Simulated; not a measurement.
# NH on Ti (110)

This session takes Ti and sets out to compare the adsorption sites of NH.

Method: DFT r2SCAN, scalar-relativistic, plane waves, PAW.

5 further runs of the same task are left out: 5 set aside as unsound or not needed.

## (1) Starting point

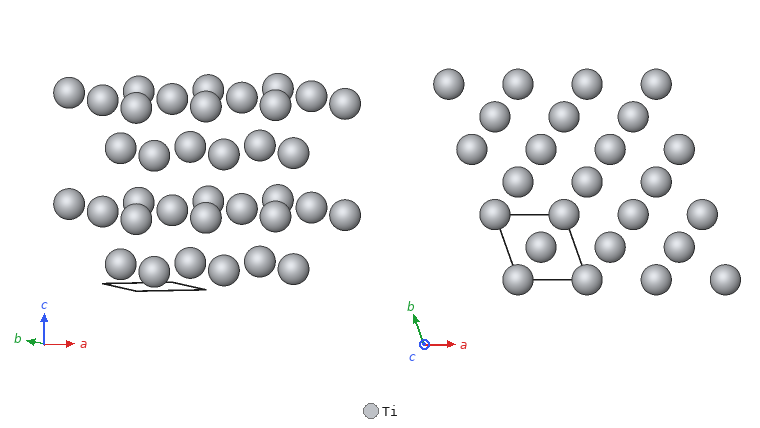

The starting structure, seen from the side (left, normal up) and from above (right) (titanium light grey; 3×3 surface cells (two deep in side views), with atoms on the cell's edges repeated; the outline under the slab is one cell, and the vacuum is left out).

As a file:

```xyz
4
Lattice="2.8161 0.0000 0.0000 -0.9387 2.6551 0.0000 0.0000 0.0000 23.8981" Properties=species:S:1:pos:R:3 pbc="T T T"
Ti    0.9387    1.3275    8.5000
Ti    0.0000    0.0000   10.7994
Ti    0.9387    1.3275   13.1723
Ti    0.0000    0.0000   15.2802
```

Planes are indexed in the bulk's conventional cell (Im-3m (No. 229)), a = 3.252 Å, b = 3.252 Å, c = 3.252 Å, α = 90.00°, β = 90.00°, γ = 90.00°.

This (110) slab, 6.9 Å thick as cut, with 17 Å of vacuum; its outer planes are Ti (top) and Ti (bottom), was relaxed beforehand with its lower half held: -10015.0834 eV, work function 4.47 eV (top face), 4.43 eV (bottom face).

## (2) NH at the top (Ti) site

File input.yaml:

```yaml
crystal:
  lattice:
    - [2.8161325245, 0.0, 0.0]
    - [-0.9387108415, 2.6550752064, 0.0]
    - [0.0, 0.0, 26.8980877332]
  atoms:
    - { symbol: Ti, position: [0.5, 0.5, 0.3160075945] }
    - { symbol: Ti, position: [0.0, 0.0, 0.4014918341] }
    - { symbol: Ti, position: [0.5, 0.5, 0.4897127592] }
    - { symbol: Ti, position: [0.0, 0.0, 0.5680788874] }
    - { symbol: "N", position: [0.0, 0.0, 0.654330372] }
    - { symbol: H, position: [0.075085451, 0.0193405059, 0.6915077361] }
basis:
  ecutwfc: 500
kpoints:
  mp_grid: { grid: [11, 11, 1] }
hamiltonian:
  xc: r2scan
scf:
  occupations: { method: gaussian, width: 0.1 }
output:
  forces: true
  eigenvalues: true
  write_density: true
  write_potential: true
  elf: true
  volumetric_format: npy
relax:
  adjacent_minimum: "off"
  f_tol: 0.03
  max_steps: 70
  constraints: [{ sites: [0, 1] }]
efield:
  axis: 3
  dipole_correction: true
  ramp_width: 0.04
```

On the command line:

```
$ dft run input.yaml --threads 4 --pin off --max-ram 10240MiB --backend cpu --events-out ev --progress --plain --runs-dir out
```

Standard output:

```text
Warning: RAYON_NUM_THREADS=4 ignored (pool sized by the plan → 4); use --threads N
Engine: dft, aarch64-unknown-linux-gnu
Pseudopotentials: kind: paw
Pseudopotential: Ti, paw, valence charge 12, recommended cutoff 500 eV (meta_gga), Ti.paw
Pseudopotential: N, paw, valence charge 5, recommended cutoff 500 eV (meta_gga), N.paw
Pseudopotential: H, paw, valence charge 1, recommended cutoff 500 eV (meta_gga), H.paw
Functional definition: r2SCAN
  parameter k0 = 0.174
  parameter k1 = 0.065
  parameter a1 = 4.9479
  exchange = r2scan_x(k0 = k0, k1 = k1, a1 = a1)
  correlation = r2scan_c
Crystal: 6 atoms, lattice volume = 201.118 Å³
Basis set: ecut = 500 eV, 5047 PW (Γ), exchange–correlation on 96×96×800 points (64 copies of the dense FFT grid, shifted against one another)
Bands: 33, of which v1, the nominal top of the filled ones, is band 27 counted from 1 (26 counted from 0)
Symmetry: 1 space group operations
Space group: P1 (ITA 1), of the structure as read, at distance tolerance 5.9e-5 Å
k-points: 61 of 121 (time reversal used)
Non-local potential: Ti, projectors of the file, l = 0: 3, l = 1: 2, l = 2: 3, l = 3: 1
Non-local potential: N, projectors of the file, l = 0: 2, l = 1: 2, l = 2: 1
Non-local potential: H, projectors of the file, l = 0: 2, l = 1: 1
PAW form: soft (Blöchl's): semilocal exchange-correlation on the pseudo side does not see the compensation charge
PAW frozen core: Ti, regenerated for the run's functional (the file was generated under x = pbe(κ = 0.804, μ = 0.2195149727645171), c = pbe(β = 0.06672455060314922))
PAW frozen core: N, regenerated for the run's functional (the file was generated under x = pbe(κ = 0.804, μ = 0.2195149727645171), c = pbe(β = 0.06672455060314922))
PAW one-centre angular grid: Ti, 590 points (default); XC on 160 Gauss nodes
PAW one-centre angular grid: N, 302 points (default); XC on 160 Gauss nodes
PAW one-centre angular grid: H, 302 points (default); XC on 160 Gauss nodes
Initial density: superposition of atomic densities (neutral atoms: chi_scale 0, normalization atom), corrected by the library's trained network
Initial wavefunctions: pseudopotential atomic-orbital guess
Functional: x = r2scan, c = r2scan; τ floored in thin density (d = 2e-4 eV/Å³)
SCF iter   1: F=—  HF=-10414.101471 eV  |F-HF|=—  |Δ(HF+E_count)|=         —  Δρ=1.13e-2  dr2=1.83e0  dr2_τ=7.37e-2  ethr=1.77e-3  p=-0.002 e·Å  D=-1.77e-3 V/Å  ΔV_dip=0.05 eV  dr2_dipole=6.63e-1  V_vac-E_F(+/−)=4.06/4.02 eV  ⟨swp⟩=7.4  Hψ=9553  notcnv=0
efield: sawtooth ramp at fractional position 0.9838 (placed from the atoms, in the widest stretch of the axis that holds none; the zero of the levels goes with the place), width 0.0400; the density the first Hamiltonian is built on has a dipole p = -0.002 e·Å; the dipole correction subtracts the counter field D = -1.77e-3 V/Å, which shifts the + side's vacuum level by +0.05 eV against the − side's; the planar-averaged density in the ramp window peaks in size at 5.6e-5 e/Å³
preconditioner: auto → LDOS  [metal: Δε(μ)=0.012 eV  Ē_g=3.989 eV  σ=0.100 eV  W_gap=0.07  n_scr=18 (ndim 8)  ℏωp=12.3 eV  f_vac=0.523  D(μ)=9.55/eV (n_scr^D=102)  β→1.0]
SCF iter   2: F=—  HF=-10414.145354 eV  |F-HF|=—  |Δ(HF+E_count)|=   4.39e-2  Δρ=7.02e-3  dr2=1.30e-1  dr2_τ=1.02e-2  ethr=1.77e-3  p=0.027 e·Å  D=2.46e-2 V/Å  ΔV_dip=-0.66 eV  dr2_dipole=7.83e-3  V_vac-E_F(+/−)=3.67/4.33 eV  ⟨swp⟩=3.2  Hψ=4187  notcnv=0  defer=26
SCF iter   3: F=—  HF=-10414.138727 eV  |F-HF|=—  |Δ(HF+E_count)|=   6.63e-3  Δρ=2.70e-3  dr2=5.08e-2  dr2_τ=7.58e-4  ethr=2.40e-4  p=0.027 e·Å  D=2.47e-2 V/Å  ΔV_dip=-0.67 eV  dr2_dipole=5.55e-3  V_vac-E_F(+/−)=3.64/4.30 eV  ⟨swp⟩=2.8  Hψ=3878  notcnv=0  defer=26
SCF iter   4: F=—  HF=-10414.135623 eV  |F-HF|=—  |Δ(HF+E_count)|=   3.10e-3  Δρ=6.63e-4  dr2=1.94e-3  dr2_τ=1.07e-4  ethr=9.41e-5  p=0.031 e·Å  D=2.75e-2 V/Å  ΔV_dip=-0.74 eV  dr2_dipole=1.52e-6  V_vac-E_F(+/−)=3.64/4.38 eV  ⟨swp⟩=1.9  Hψ=2345  notcnv=0  defer=26
SCF iter   5: F=—  HF=-10414.136060 eV  |F-HF|=—  |Δ(HF+E_count)|=   4.36e-4  Δρ=3.27e-4  dr2=9.11e-4  dr2_τ=1.16e-5  ethr=3.59e-6  p=0.032 e·Å  D=2.85e-2 V/Å  ΔV_dip=-0.77 eV  dr2_dipole=1.06e-4  V_vac-E_F(+/−)=3.64/4.40 eV  ⟨swp⟩=2.6  Hψ=3434  notcnv=0  defer=26
SCF iter   6: F=—  HF=-10414.136026 eV  |F-HF|=—  |Δ(HF+E_count)|=   3.37e-5  Δρ=7.93e-5  dr2=5.40e-5  dr2_τ=1.47e-6  ethr=1.69e-6  p=0.033 e·Å  D=2.93e-2 V/Å  ΔV_dip=-0.79 eV  dr2_dipole=5.37e-6  V_vac-E_F(+/−)=3.64/4.43 eV  ⟨swp⟩=1.7  Hψ=2111  notcnv=0  defer=26
SCF iter   7: F=—  HF=-10414.136071 eV  |F-HF|=—  |Δ(HF+E_count)|=   4.53e-5  Δρ=5.97e-5  dr2=4.19e-5  dr2_τ=5.77e-7  ethr=4.17e-8  p=0.033 e·Å  D=3.01e-2 V/Å  ΔV_dip=-0.81 eV  dr2_dipole=2.68e-6  V_vac-E_F(+/−)=3.64/4.45 eV  ⟨swp⟩=18.6  Hψ=20836  notcnv=0
SCF iter   8: F=-10414.136075 eV  HF=-10414.136077 eV  |F-HF|=2.29e-6  |Δ(HF+E_count)|=   5.85e-6  Δρ=2.09e-5  dr2=4.15e-6  dr2_τ=3.47e-8  ethr=4.17e-8  p=0.034 e·Å  D=3.05e-2 V/Å  ΔV_dip=-0.82 eV  dr2_dipole=1.70e-7  V_vac-E_F(+/−)=3.64/4.46 eV  ⟨swp⟩=12.1  Hψ=16893  notcnv=0
SCF 1 converged in 8 iterations: F = -10414.136075 eV  dr2 = 4.15e-6
relax step   1: F+E_penalty+E_count = -10414.13607482 eV  Δ(F+E_penalty+E_count) = +0.000e0 eV  max|allowed force component| = 3.542e0 eV/Å  Δτ_max = 0.0000 Å  (8 SCF iters, dr2 threshold 2.25e-5 eV, accepted)
[... from here on, the SCF cycles and remarks between the steps are left out ...]
relax step   2: F+E_penalty+E_count = -10415.24009388 eV  Δ(F+E_penalty+E_count) = -1.104e0 eV  max|allowed force component| = 3.041e0 eV/Å  Δτ_max = 0.1954 Å  (7 SCF iters, dr2 threshold 1.00e-4 eV, accepted)
relax step   3: F+E_penalty+E_count = -10415.77532568 eV  Δ(F+E_penalty+E_count) = -5.352e-1 eV  max|allowed force component| = 1.889e0 eV/Å  Δτ_max = 0.1949 Å  (11 SCF iters, dr2 threshold 1.00e-4 eV, accepted)
relax step   4: F+E_penalty+E_count = -10416.01401302 eV  Δ(F+E_penalty+E_count) = -2.387e-1 eV  max|allowed force component| = 1.491e0 eV/Å  Δτ_max = 0.1946 Å  (6 SCF iters, dr2 threshold 1.00e-4 eV, accepted)
relax step   5: F+E_penalty+E_count = -10416.52542005 eV  Δ(F+E_penalty+E_count) = -5.114e-1 eV  max|allowed force component| = 1.791e0 eV/Å  Δτ_max = 0.1946 Å  (6 SCF iters, dr2 threshold 1.00e-4 eV, accepted)
relax step   6: F+E_penalty+E_count = -10417.09202329 eV  Δ(F+E_penalty+E_count) = -5.666e-1 eV  max|allowed force component| = 1.431e0 eV/Å  Δτ_max = 0.1948 Å  (6 SCF iters, dr2 threshold 1.00e-4 eV, accepted)
relax step   7: F+E_penalty+E_count = -10417.64460773 eV  Δ(F+E_penalty+E_count) = -5.526e-1 eV  max|allowed force component| = 7.912e-1 eV/Å  Δτ_max = 0.1949 Å  (6 SCF iters, dr2 threshold 1.00e-4 eV, accepted)
relax step   8: F+E_penalty+E_count = -10418.06932075 eV  Δ(F+E_penalty+E_count) = -4.247e-1 eV  max|allowed force component| = 7.601e-1 eV/Å  Δτ_max = 0.1993 Å  (7 SCF iters, dr2 threshold 1.00e-4 eV, accepted)
relax step   9: F+E_penalty+E_count = -10418.34176199 eV  Δ(F+E_penalty+E_count) = -2.724e-1 eV  max|allowed force component| = 7.830e-1 eV/Å  Δτ_max = 0.1948 Å  (6 SCF iters, dr2 threshold 1.00e-4 eV, accepted)
relax step  10: F+E_penalty+E_count = -10418.53799001 eV  Δ(F+E_penalty+E_count) = -1.962e-1 eV  max|allowed force component| = 4.391e-1 eV/Å  Δτ_max = 0.1947 Å  (6 SCF iters, dr2 threshold 1.00e-4 eV, accepted)
relax step  11: F+E_penalty+E_count = -10418.62121799 eV  Δ(F+E_penalty+E_count) = -8.323e-2 eV  max|allowed force component| = 2.168e-1 eV/Å  Δτ_max = 0.1917 Å  (6 SCF iters, dr2 threshold 6.07e-5 eV, accepted)
relax step  12: F+E_penalty+E_count = -10418.64981886 eV  Δ(F+E_penalty+E_count) = -2.860e-2 eV  max|allowed force component| = 2.193e-1 eV/Å  Δτ_max = 0.1926 Å  (7 SCF iters, dr2 threshold 1.15e-5 eV, accepted)
relax step  13: F+E_penalty+E_count = -10418.66164999 eV  Δ(F+E_penalty+E_count) = -1.183e-2 eV  max|allowed force component| = 7.454e-2 eV/Å  Δτ_max = 0.1366 Å  (7 SCF iters, dr2 threshold 1.17e-5 eV, accepted)
relax step  14: F+E_penalty+E_count = -10418.66522972 eV  Δ(F+E_penalty+E_count) = -3.580e-3 eV  max|allowed force component| = 1.774e-1 eV/Å  Δτ_max = 0.1423 Å  (8 SCF iters, accepted)
relax step  15: F+E_penalty+E_count = -10418.66557895 eV  Δ(F+E_penalty+E_count) = -3.492e-4 eV  max|allowed force component| = 1.689e-1 eV/Å  Δτ_max = 0.0498 Å  (7 SCF iters, dr2 threshold 3.64e-6 eV, accepted)
relax step  16: F+E_penalty+E_count = -10418.66648613 eV  Δ(F+E_penalty+E_count) = -9.072e-4 eV  max|allowed force component| = 4.368e-3 eV/Å  Δτ_max = 0.0239 Å  (4 SCF iters, dr2 threshold 2.58e-5 eV, accepted)
relax step  17: F+E_penalty+E_count = -10418.66649842 eV  Δ(F+E_penalty+E_count) = -1.229e-5 eV  max|allowed force component| = 7.275e-3 eV/Å  Δτ_max = 0.0000 Å  (4 SCF iters, accepted)
iter 1 solved again at ethr=1.49e-10 eV; its pass at ethr=3.10e-3 eV (dr2=8.03e-8 eV) is discarded
SCF iter   1: F=—  HF=-10418.666498 eV  |F-HF|=—  |Δ(HF+E_count)|=         —  Δρ=4.31e-6  dr2=8.04e-8  dr2_τ=2.36e-9  ethr=1.49e-10  p=0.102 e·Å  D=9.17e-2 V/Å  ΔV_dip=-2.47 eV  dr2_dipole=3.99e-11  V_vac-E_F(+/−)=1.91/4.37 eV  ⟨swp⟩=1.0  Hψ=10030  notcnv=0
efield: sawtooth ramp at fractional position 0.9838 (kept from the solve that this one continues, or follows in the run), width 0.0400; the density the first Hamiltonian is built on has a dipole p = 0.102 e·Å; the dipole correction subtracts the counter field D = 9.17e-2 V/Å, which shifts the + side's vacuum level by -2.47 eV against the − side's; the planar-averaged density in the ramp window peaks in size at 7.7e-7 e/Å³
SCF iter   2: F=-10418.666498 eV  HF=-10418.666498 eV  |F-HF|=5.19e-8  |Δ(HF+E_count)|=   4.44e-9  Δρ=3.45e-6  dr2=5.89e-8  dr2_τ=2.31e-9  ethr=1.49e-10  p=0.102 e·Å  D=9.17e-2 V/Å  ΔV_dip=-2.47 eV  dr2_dipole=2.19e-9  V_vac-E_F(+/−)=1.91/4.37 eV  ⟨swp⟩=10.6  Hψ=13401  notcnv=0
SCF 18 converged in 2 iterations: F = -10418.666498 eV  dr2 = 5.89e-8
WARN: The output density's exchange-correlation potential varies sharply where the density is thin. Do not read a vacuum level from v_tot or v_xc, or from such a field of the output density. On a cell that repeats whose density bears no net charge and no dipole along the vacuum's axis use v_es (v_loc + v_h of the components); under efield.dipole_correction with no amplitude use v_es + v_field, which holds any external_charges[].barrier, or the levels of the report's work_function block, which leave it out; under a non-zero efield.amplitude the vacuum is tilted and has no level; on a cell that repeats and bears such a dipole with no correction it is tilted too, and efield.dipole_correction with no amplitude gives each side of its ramp a level where efield: is served; in a cell that repeats whose density bears a net charge (total_charge, or a fill off its count) it is curved and has none; of a slab under crystal.periodic whose density bears no net charge use v_es, which has a level on each side, short of where the two are joined; of another it falls or rises all the way out and has none; of a slab beside external_charges read slab_vacuum_level instead, which it has where they leave it neutral. The grid or the basis barely resolves most such structure, and the values can differ between equally converged runs; as a rule a tighter scf.convergence.dr2_threshold does not remove it. Where the density itself ripples (under the LDA too) a higher basis.ecutwfc lessens it. The files hold the spikes' plane waves up to the density's cutoff. Files: v_tot_of_output_density and the like, and their columns of v_z.tsv (output.write_potential); v_xc_of_output_density and the like, and their columns of v_comp_z.tsv (output.write_potential_components). Measured: with its Gaussian average of σ = 0.25 Å subtracted twice, the exchange-correlation potential is over 0.1 eV at 1681 of the grid points where the equally averaged density (valence and model cores) is under 1e-3 e/Å³, and 0.646 eV at the most among them, at an averaged density of 7.8e-9 e/Å³. The input density's (outcome.potential() and, of a run that writes arrays, v_tot and v_xc) is over 0.1 eV, so measured, at 565 points of its own thin density, 0.411 eV at the most. See output.write_potential in the manual, Limitations
SCF converged after 2 iterations
Free energy (F): -10418.666498 eV
Harris-Foulkes:  -10418.666498 eV  (|F-HF|=5.19e-8)
Internal energy: -10418.620531 eV  (E = F + TS)
E sigma→0 (E₀):  -10418.643514 eV
Entropy (-TS):   -0.045968 eV (-7.661 meV/atom)
Fermi energy:    3.190089 eV
Dipole field:    D = 0.091680 V/Å  (p = 0.101898 e·Å, saw-weighted, corrected)
Work function:   Φ+ = 1.9062 eV   Φ− = 4.3722 eV
Levels:          The Fermi level and band energies are counted from a zero that moves with the ramp; work functions are not
--- Per-component energies (eV) ---
  E_band       = -1208.842689
  E_kinetic    = 1238.222788
  E_local      = -66142.472366  (includes V_loc(G=0)·N_el)
  E_nonlocal   = 76.223523
  E_hartree    = 32470.533572
  E_xc         = -439.963961
  E_vxc        = -628.634162  (∫ρ·V_xc dr)
  E_paw        = -4356.680268  (= ΣΔE_a)
  E_vpaw       = -741.103499  (= ΣTr[D̂ρ^β])
  E_aug_tail   = -0.000093  (compensation charges beyond the density's cutoff)
  E_vtau       = 42.578537  (kinetic-family band-sum trace: ∫τ·v_τ [+ j·A + Jᵃ·Aᵃ] dr)
  E_efield     = 0.004671  (sawtooth field / dipole correction)
  E_vefield    = 5.308925  (∫n·V_field dr)
  E_ewald      = 26736.554997
  E_core_change = -1.043393  (= ΣΔE_core)
  E_smearing   = -0.045968  (= −TS)
  E_closure    = 0.000000  (closes the sum)
  Σ components = -10418.666498   (vs F -10418.666498, Δ=0.00e0)
--- Forces (eV/Å), atoms counted from 1 ---
  atom   1  Ti    -0.02984714     0.02102513     0.33127967
  atom   2  Ti     0.02836304    -0.01915585    -0.33734842
  atom   3  Ti    -0.00314425     0.00298321     0.00444720
  atom   4  Ti     0.00571663    -0.00502264    -0.00168372
  atom   5  N      0.00077921     0.00118703     0.00739704
  atom   6  H     -0.00183163    -0.00106668    -0.00402182
  max |Σ_I F_I| component: 6.99e-5 eV/Å
--- Band table (eV; the first three rows and the last of 61) ---
  k-point 0: bands = ["-56.3274", "-55.9519", "-55.7151", "-55.6215", "-31.5464", "-31.3494", "-31.2889", "-31.2464", "-30.9967", "-30.9040", "-30.7736", "-30.6757", "-30.6434", "-30.5576", "-30.5344", "-30.5024", "-14.6343", "-5.5256", "-2.6132", "-1.2978", "-0.8951", "0.1220", "0.5886", "2.3204", "2.9751", "3.2023", "3.2818", "3.7006", "3.8259", "3.9134", "4.0472", "4.3004", "4.8276"]
[... 3 lines left out ...]
--- Relaxed structure (17 steps of the walk, 17 accepted, 0 SCFs on fresh bases) ---
  F+E_penalty+E_count = -10418.66649842 eV   max|allowed force component| = 7.275e-3 eV/Å
  atoms:
    - { symbol: Ti, position: [0.5, 0.49999999999999994, 0.3160075945] }
    - { symbol: Ti, position: [0.0, 0.0, 0.4014918341] }
    - { symbol: Ti, position: [0.41909805495687835, 0.5814347624588702, 0.48581588481116456] }
    - { symbol: Ti, position: [-0.1336457776435816, 0.13470695838369134, 0.5754793848539936] }
    - { symbol: N, position: [0.2590380341830918, -0.2579694048539514, 0.6117728124345255] }
    - { symbol: H, position: [0.28461932416850766, -0.2818998999463215, 0.6494790641504121] }
```

Wall time 7.5 min (4 threads of Arm Neoverse V1, shared host); peak memory 1.3 GiB.

Relaxation path:

```
step  energy from step 1 (eV/cell)  largest force component (eV/Å)
   1                        0.0000                          3.5417
   2                       -1.1040                          3.0413
   3                       -1.6393                          1.8886
   4                       -1.8779                          1.4906
   5                       -2.3893                          1.7911
   6                       -2.9559                          1.4308
   7                       -3.5085                          0.7912
   8                       -3.9332                          0.7601
   9                       -4.2057                          0.7830
  10                       -4.4019                          0.4391
  11                       -4.4851                          0.2168
  12                       -4.5137                          0.2193
  13                       -4.5256                          0.0745
  14                       -4.5292                          0.1774
  15                       -4.5295                          0.1689
  16                       -4.5304                          0.0044
  17                       -4.5304                          0.0073
```

Step 1 is the start.

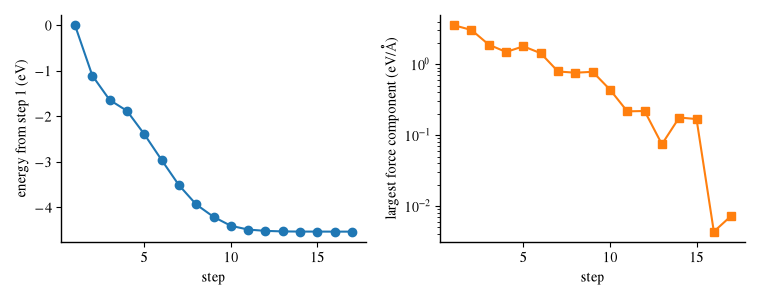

Energy and largest force along the relaxation.

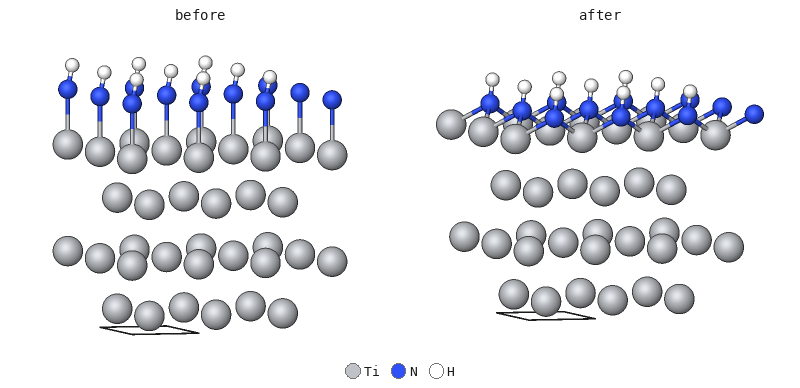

The structure before (left) and after (right) the relaxation, drawn at the same scale.

The cell repeats along c, and a dipole correction in the vacuum removes the field between the copies.

Atoms 1, 2 (counted from 1; the input counts from 0) are held at their places.

Read from this run: work function 1.91 eV (top face), 4.37 eV (bottom face); dipole along +c 0.102 e·Å per cell.

The maps below are laid out on this run's own conventional cell (a, b, c = 4.599, 3.252, 26.898 Å).

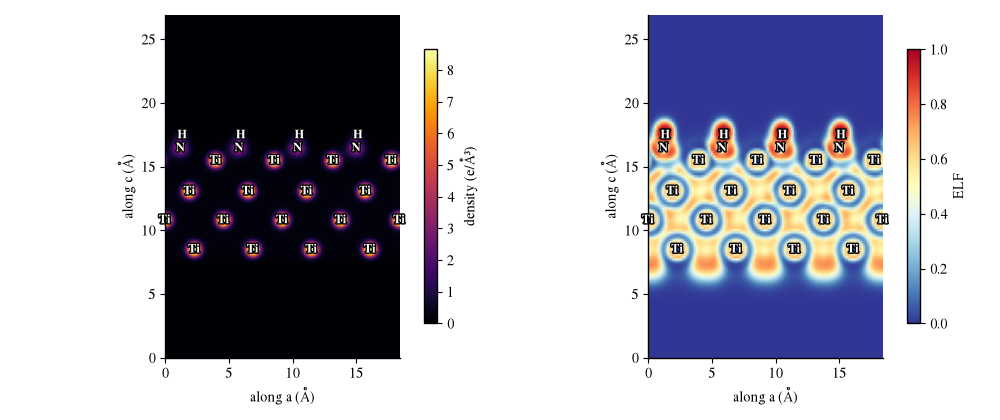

Density (left) and ELF (right) in a lattice plane of the grid's cell (edges 4.60 and 26.90 Å, at 0.000 of the third edge), which holds Ti and N and H. Only atoms in the plane are labelled; the density scale stops at 8.66 e/Å³. Both are smooth fields of the valence electrons: close to the nuclei they are not physical.

The highest ELF values outside the cores: 0.99 at H; 0.86 beside N, off the lines to its neighbours, 0.6 Å from N; 0.75 outside the outer layer, 2.1 Å from Ti.

[end of part 1 of 3]
